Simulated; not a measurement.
# How NMR lines of ZrVF₆ move with temperature

ZrVF₆, cubic, space group Fm3̄m (No. 225). Its V ions each carry a spin of 3/2, and some of their spin density reaches the other nuclei. That density was computed with PBEsol (U = 3.25 eV on V), relaxed atoms and all moments parallel, and scaled down to the polarisation that a field gives above the ordering temperature, as S(S + 1)/(T − θ), with θ set to zero, which leaves the size of the shifts rough.

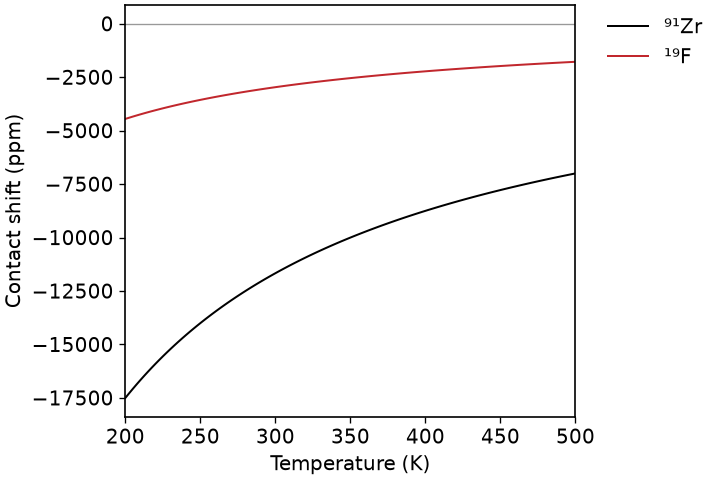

Of the nuclei drawn, Zr shifts most, from −15900 ppm at 220 K to −7290 ppm at 480 K. With θ = 0 each shift is proportional to 1/T, which is Curie's law; couplings between the moments change that. Where the shift is negative, as on Zr and F, the spin density at the nucleus points against the moments. Ordinary chemical shifts hardly change with temperature, so such a plot tells the two apart. Orbital shifts and those from an anisotropic g aren't included.

Measured cost: 39 s on 4 threads of Arm Neoverse N1, shared host (SCF and fields at the nuclei, PBEsol+U, spin-polarised, ZrVF6, 16 atoms, k-mesh 5×5×5, cutoff 420 eV).
